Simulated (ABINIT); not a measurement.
**Phonon bands calculation of ZrB (part 1 of 4)**

System: ZrB (2 atoms in the cell).
Method: Kohn-Sham DFT of a periodic cell, PBE, unnamed-code PAW PBE default generated set, frozen core, no spin polarisation (ABINIT 10.8.3).

The structure derives from an entry of the Crystallography Open Database.

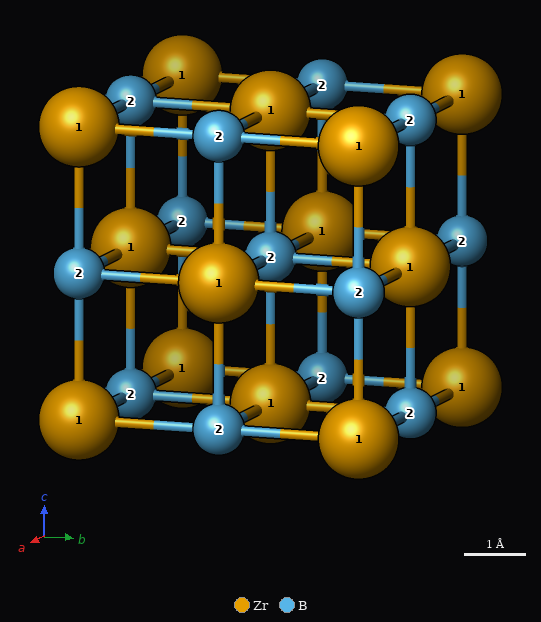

The structure as given in the input (ball-and-stick view of the cell 4 times as large as that of the calculation, set on its symmetry axes, seen slightly off an axis; atoms are numbered from 1 in the order of the input). An atom can appear more than once, as a periodic image. Near neighbours in the periodic cell (some may lie outside the picture): Zr has 6 B at 2.45 Å; B has 6 Zr at 2.45 Å.

**Input**
```
# Datasets
ndtset 4

# Pseudopotentials
pp_dirpath "./"
pseudos "Zr.GGA_PBE-dft.xml, B.GGA_PBE-dft.xml"

# Structure
acell 3*1.0 Angstrom
rprim
     0.0000000000     2.4524279200     2.4524279200
     2.4524279200     0.0000000000     2.4524279200
     2.4524279200     2.4524279200     0.0000000000
ntypat 2
znucl 40 5
natom 2
typat 1 2
chkprim 0
chksymtnons 0
tolsym 1.0e-6
xred
            0.0            0.0            0.0
            1/2            1/2            1/2

# Plane-wave basis
ecut 15.4
pawecutdg 30.8
pawxcdev 0
ecutsm 0.5

# k points
ngkpt 4 4 4
nshiftk 4
shiftk
     0.5000000000     0.5000000000     0.5000000000
     0.5000000000     0.0000000000     0.0000000000
     0.0000000000     0.5000000000     0.0000000000
     0.0000000000     0.0000000000     0.5000000000

# Exchange and correlation
ixc 11

# Bands and occupations
nband 16
occopt 3
tsmear 0.00183747

# SCF cycle
nstep 80

# Output
prteig 0
prtebands 0
prtwf 0
prtden 0
prtpot 0

# Dataset 1: ground state
kptopt1 1
tolvrs1 1.0e-11
prtwf1 1
tolwfr1 1.0e-14
nbdbuf1 4
nline1 6

# Dataset 2: response at q = 0 to atomic displacements
rfphon2 1
rfatpol2 1 2
rfdir2 1 1 1
getwfk2 1
kptopt2 2
nqpt2 1
qpt2 0.0 0.0 0.0
tolvrs2 1.0e-9

# Dataset 3: atomic displacements at q = 0.5 0.0 0.0
rfphon3 1
rfatpol3 1 2
rfdir3 1 1 1
getwfk3 1
kptopt3 3
nqpt3 1
qpt3 1/2 0.0 0.0
tolvrs3 1.0e-9

# Dataset 4: atomic displacements at q = 0.5 0.5 0.0
rfphon4 1
rfatpol4 1 2
rfdir4 1 1 1
getwfk4 1
kptopt4 3
nqpt4 1
qpt4 1/2 1/2 0.0
tolvrs4 1.0e-9
```

**File mrgddb.in**
```
merged_DDB
ZrB
4
runo_DS1_DDB
runo_DS2_DDB
runo_DS3_DDB
runo_DS4_DDB
```

**File anaddb.abi**
```
ddb_filepath "merged_DDB"
output_file "anaddb.abo"
outdata_prefix "ana"
asr 1
chneut 0
dipdip 0
dieflag 0
enunit 0
ifcflag 1
brav 1
ngqpt 2 2 2
nqshft 1
q1shft 0.0 0.0 0.0
nqpath 10
ndivsm 6
qpath
     0.0000000000     0.0000000000     0.0000000000
     0.5000000000     0.0000000000     0.5000000000
     0.5000000000     0.2500000000     0.7500000000
     0.3750000000     0.3750000000     0.7500000000
     0.0000000000     0.0000000000     0.0000000000
     0.5000000000     0.5000000000     0.5000000000
     0.6250000000     0.2500000000     0.6250000000
     0.5000000000     0.2500000000     0.7500000000
     0.5000000000     0.5000000000     0.5000000000
     0.3750000000     0.3750000000     0.7500000000
prtdos 2
ng2qpt 20 20 20
dosdeltae 2.0e-5
```

Machine: 4 threads of Arm Neoverse V2, 24 GiB of memory available, shared host.

Command:
```bash
mpirun --bind-to none -np 4 abinit run.abi > log 2>&1
mrgddb < mrgddb.in > mrgddb.log 2>&1
anaddb anaddb.abi > anaddb.log 2>&1
```

**Output**
```
.Version 10.8.3 of ABINIT
 DATASET    1 : space group Fm -3 m (#225); Bravais cF (face-center cubic)
================================================================================
 Values of the parameters that define the memory need for DATASET  1.
     intxc =       0    ionmov =       0      iscf =      17    lmnmax =      33
     lnmax =       9     mgfft =      24  mpssoang =       4    mqgrid =    3001
     natom =       2  nloc_mem =       2    nspden =       1   nspinor =       1
    nsppol =       1      nsym =      48    n1xccc =       1    ntypat =       2
    occopt =       3   xclevel =       2
       mpw =         583          nfft =       13824          nkpt =          10
Pmy_natom=         1
 PAW method is used; the additional fine FFT grid is defined by:
   mgfftf=        36    nfftf =     46656
================================================================================
================================================================================

 DATASET    2 : space group Fm -3 m (#225); Bravais cF (face-center cubic)
================================================================================
 Values of the parameters that define the memory need for DATASET  2 (RF).
     intxc =       0      iscf =       7    lmnmax =      33     lnmax =       9
     mgfft =      24  mpssoang =       4    mqgrid =    3001     natom =       2
  nloc_mem =       2    nspden =       1   nspinor =       1    nsppol =       1
      nsym =      48    n1xccc =       1    ntypat =       2    occopt =       3
   xclevel =       2
      nfft =       13824          nkpt =         128
Pmy_natom=         1
================================================================================
================================================================================

 DATASET    3 : space group Fm -3 m (#225); Bravais cF (face-center cubic)
================================================================================
 Values of the parameters that define the memory need for DATASET  3 (RF).
     intxc =       0      iscf =       7    lmnmax =      33     lnmax =       9
     mgfft =      27  mpssoang =       4    mqgrid =    3001     natom =       2
  nloc_mem =       2    nspden =       1   nspinor =       1    nsppol =       1
      nsym =      48    n1xccc =       1    ntypat =       2    occopt =       3
   xclevel =       2
      nfft =       19683          nkpt =         256
Pmy_natom=         1
================================================================================
================================================================================

 DATASET    4 : space group Fm -3 m (#225); Bravais cF (face-center cubic)
================================================================================
 Values of the parameters that define the memory need for DATASET  4 (RF).
     intxc =       0      iscf =       7    lmnmax =      33     lnmax =       9
     mgfft =      27  mpssoang =       4    mqgrid =    3001     natom =       2
  nloc_mem =       2    nspden =       1   nspinor =       1    nsppol =       1
      nsym =      48    n1xccc =       1    ntypat =       2    occopt =       3
   xclevel =       2
      nfft =       19683          nkpt =         256
Pmy_natom=         1
================================================================================
================================================================================

--------------------------------------------------------------------------------
------------- Echo of variables that govern the present computation ------------
--------------------------------------------------------------------------------
 -outvars: echo values of preprocessed input variables --------
            acell      1.8897261259E+00  1.8897261259E+00  1.8897261259E+00 Bohr
              amu      9.12240000E+01  1.08110000E+01
          chkprim           0
      chksymtnons           0
             ecut      1.54000000E+01 Hartree
           ecutsm      5.00000000E-01 Hartree
           getwfk1          0
           getwfk2          1
           getwfk3          1
           getwfk4          1
             iscf1         17
             iscf2          7
             iscf3          7
             iscf4          7
              ixc          11
           jdtset        1    2    3    4
                       outvar_i_n : Printing only first  50 k-points.
           kptopt1          1
           kptopt2          2
           kptopt3          3
           kptopt4          3
         kptrlatt        4   -4    4     -4    4    4     -4   -4    4
          kptrlen      3.70753369E+01
            natom           2
            nband1         16
            nband2         16
            nband3         16
            nband4         16
           nbdbuf1          4
           nbdbuf2          2
           nbdbuf3          2
           nbdbuf4          2
           ndtset           4
            ngfft1         24      24      24
            ngfft2         24      24      24
            ngfft3         27      27      27
            ngfft4         27      27      27
          ngfftdg          36      36      36
             nkpt1         10
             nkpt2        128
             nkpt3        256
             nkpt4        256
            nline1          6
            nline2          4
            nline3          4
            nline4          4
             nqpt1          0
             nqpt2          1
             nqpt3          1
             nqpt4          1
            nstep          80
             nsym          48
           ntypat           2
                       prtocc : prtvol=0, do not print more k-points.
                       prtocc : prtvol=0, do not print more k-points.
                       prtocc : prtvol=0, do not print more k-points.
           occopt           3
        optdriver1          0
        optdriver2          1
        optdriver3          1
        optdriver4          1
        pawecutdg      3.08000000E+01 Hartree
         pawxcdev           0
           prtden           0
        prtebands           0
           prteig           0
            prtwf1          1
            prtwf2          0
            prtwf3          0
            prtwf4          0
              qpt1     0.00000000E+00  0.00000000E+00  0.00000000E+00
              qpt2     0.00000000E+00  0.00000000E+00  0.00000000E+00
              qpt3     5.00000000E-01  0.00000000E+00  0.00000000E+00
              qpt4     5.00000000E-01  5.00000000E-01  0.00000000E+00
           rfphon1          0
           rfphon2          1
           rfphon3          1
           rfphon4          1
            rprim      0.0000000000E+00  2.4524279200E+00  2.4524279200E+00
                       2.4524279200E+00  0.0000000000E+00  2.4524279200E+00
                       2.4524279200E+00  2.4524279200E+00  0.0000000000E+00
           shiftk      5.00000000E-01  5.00000000E-01  5.00000000E-01
          spgroup         225
           tolsym      1.00000000E-06
           tolvrs1     1.00000000E-11
           tolvrs2     1.00000000E-09
           tolvrs3     1.00000000E-09
           tolvrs4     1.00000000E-09
           tolwfr1     1.00000000E-14
           tolwfr2     0.00000000E+00
           tolwfr3     0.00000000E+00
           tolwfr4     0.00000000E+00
           tsmear      1.83747000E-03 Hartree
            typat      1  2
           useylm           1
                       outvars : Printing only first  50 k-points.
           xangst      0.0000000000E+00  0.0000000000E+00  0.0000000000E+00
                       2.4524279200E+00  2.4524279200E+00  2.4524279200E+00
            xcart      0.0000000000E+00  0.0000000000E+00  0.0000000000E+00
                       4.6344171123E+00  4.6344171123E+00  4.6344171123E+00
             xred      0.0000000000E+00  0.0000000000E+00  0.0000000000E+00
                       5.0000000000E-01  5.0000000000E-01  5.0000000000E-01
            znucl       40.00000    5.00000

================================================================================

 chkinp: Checking input parameters for consistency, jdtset=   1.

 chkinp: Checking input parameters for consistency, jdtset=   2.

 chkinp: Checking input parameters for consistency, jdtset=   3.

 chkinp: Checking input parameters for consistency, jdtset=   4.

================================================================================
== DATASET  1 ==================================================================

--- !DatasetInfo
iteration_state: {dtset: 1, }
dimensions: {natom: 2, nkpt: 10, mband: 16, nsppol: 1, nspinor: 1, nspden: 1, mpw: 583, }
cutoff_energies: {ecut:  15.4, pawecutdg:  30.8, }
electrons: {nelect:   1.50000000E+01, charge:   0.00000000E+00, occopt:   3.00000000E+00, tsmear:   1.83747000E-03, }
meta: {optdriver: 0, ionmov: 0, optcell: 0, iscf: 17, paral_kgb: 0, }
...

 Exchange-correlation functional for the present dataset will be:
  GGA: Perdew-Burke-Ernzerhof functional - ixc=11
  J.P.Perdew, K.Burke, M.Ernzerhof, PRL 77, 3865 (1996)

 Real(R)+Recip(G) space primitive vectors, cartesian coordinates (Bohr,Bohr^-1):
 R(1)=  0.0000000  4.6344171  4.6344171  G(1)= -0.1078884  0.1078884  0.1078884
 R(2)=  4.6344171  0.0000000  4.6344171  G(2)=  0.1078884 -0.1078884  0.1078884
 R(3)=  4.6344171  4.6344171  0.0000000  G(3)=  0.1078884  0.1078884 -0.1078884
 Unit cell volume ucvol=  1.9907437E+02 bohr^3
 Angles (23,13,12)=  6.00000000E+01  6.00000000E+01  6.00000000E+01 degrees

 Coarse grid specifications (used for wave-functions):

 getcut: wavevector=  0.0000  0.0000  0.0000  ngfft=  24  24  24
         ecut(hartree)=     15.400   => boxcut(ratio)=   2.07289

 Fine grid specifications (used for densities):

 getcut: wavevector=  0.0000  0.0000  0.0000  ngfft=  36  36  36
         ecut(hartree)=     30.800   => boxcut(ratio)=   2.19863

--- Pseudopotential description ------------------------------------------------
- pspini: atom type   1  psp file is ./Zr.GGA_PBE-dft.xml
 Pseudopotential format is: paw10
 basis_size (lnmax)=  9 (lmn_size= 33), orbitals=   0   0   0   1   1   2   2   3   3
 Spheres core radius: rc_sph= 2.63805767
 Shapefunction is NUMERIC type: directly read from atomic data file
 Radius for shape functions =  2.63805767
 Compensation charge density is not taken into account in XC energy/potential

- pspini: atom type   2  psp file is ./B.GGA_PBE-dft.xml
 Pseudopotential format is: paw10
 basis_size (lnmax)=  5 (lmn_size= 13), orbitals=   0   0   1   1   2
 Spheres core radius: rc_sph= 2.17696450
 Shapefunction is NUMERIC type: directly read from atomic data file
 Radius for shape functions =  2.17696450
 Compensation charge density is not taken into account in XC energy/potential

   5.19796682E+02                                ecore*ucvol(ha*bohr**3)
--------------------------------------------------------------------------------

================================================================================

--- !BeginCycle
iteration_state: {dtset: 1, }
solver: {iscf: 17, nstep: 80, nline: 6, wfoptalg: 10, }
tolerances: {tolwfr: 1.00E-14, tolvrs: 1.00E-11, }
...

     iter   Etot(hartree)      deltaE(h)  residm     nres2
 ETOT  1  -50.192992174179    -5.019E+01 7.945E-01 6.002E+00
 ETOT  2  -50.399755021248    -2.068E-01 3.879E-05 1.260E+00
 ETOT  3  -50.396604359173     3.151E-03 1.050E-04 2.269E-01
 ETOT  4  -50.396377486288     2.269E-04 2.309E-05 2.506E-02
 ETOT  5  -50.396326359524     5.113E-05 7.359E-07 5.942E-03
 ETOT  6  -50.396312106667     1.425E-05 3.733E-07 3.687E-04
 ETOT  7  -50.396311784476     3.222E-07 4.951E-08 7.516E-05
 ETOT  8  -50.396311573841     2.106E-07 4.079E-09 7.305E-06
 ETOT  9  -50.396311556266     1.757E-08 9.940E-10 4.761E-08
 ETOT 10  -50.396311556599    -3.327E-10 2.140E-12 3.868E-08
 ETOT 11  -50.396311556511     8.736E-11 8.307E-12 4.890E-09
 ETOT 12  -50.396311556508     3.929E-12 6.393E-14 3.203E-09
 ETOT 13  -50.396311556498     9.464E-12 2.844E-13 6.649E-11
 ETOT 14  -50.396311556498    -3.482E-13 1.251E-14 1.099E-11
 ETOT 15  -50.396311556498     3.766E-13 7.897E-15 1.249E-13

 At SCF step   15  max residual=  7.90E-15 < tolwfr=  1.00E-14 AND nres2   =  1.25E-13 < tolvrs=  1.00E-11 =>converged.

 Cartesian components of stress tensor (hartree/bohr^3)
  sigma(1 1)=  6.17598401E-06  sigma(3 2)=  0.00000000E+00
  sigma(2 2)=  6.17598401E-06  sigma(3 1)=  0.00000000E+00
  sigma(3 3)=  6.17598401E-06  sigma(2 1)=  0.00000000E+00

--- !ResultsGS
iteration_state: {dtset: 1, }
comment   : Summary of ground state results
lattice_vectors:
- [  0.0000000,   4.6344171,   4.6344171, ]
- [  4.6344171,   0.0000000,   4.6344171, ]
- [  4.6344171,   4.6344171,   0.0000000, ]
lattice_lengths: [   6.55406,    6.55406,    6.55406, ]
lattice_angles: [ 60.000,  60.000,  60.000, ] # degrees, (23, 13, 12)
lattice_volume:   1.9907437E+02
convergence: {deltae:  3.766E-13, res2:  1.249E-13, residm:  7.897E-15, diffor: null, }
etotal    :  -5.03963116E+01
entropy   :   0.00000000E+00
fermie    :   2.66355727E-01
cartesian_stress_tensor: # hartree/bohr^3
- [  6.17598401E-06,   0.00000000E+00,   0.00000000E+00, ]
- [  0.00000000E+00,   6.17598401E-06,   0.00000000E+00, ]
- [  0.00000000E+00,   0.00000000E+00,   6.17598401E-06, ]
pressure_GPa:  -1.8170E-01
xred      :
- [  0.0000E+00,   0.0000E+00,   0.0000E+00, Zr]
- [  5.0000E-01,   5.0000E-01,   5.0000E-01,  B]
cartesian_forces: # hartree/bohr
- [ -0.00000000E+00,  -0.00000000E+00,  -0.00000000E+00, ]
- [ -0.00000000E+00,  -0.00000000E+00,  -0.00000000E+00, ]
force_length_stats: {min:   0.00000000E+00, max:   0.00000000E+00, mean:   0.00000000E+00, }
...

 Integrated electronic density in atomic spheres:
 ------------------------------------------------
 Atom  Sphere_radius  Integrated_density
    1        2.63806         10.12748345
    2        2.17696          2.77761105

================================================================================

 ----iterations are completed or convergence reached----
```

Run time: the ABINIT run behind this took 12 min (wall time) on 4 MPI ranks of Arm Neoverse V2. The machine was shared, so the time is rough.
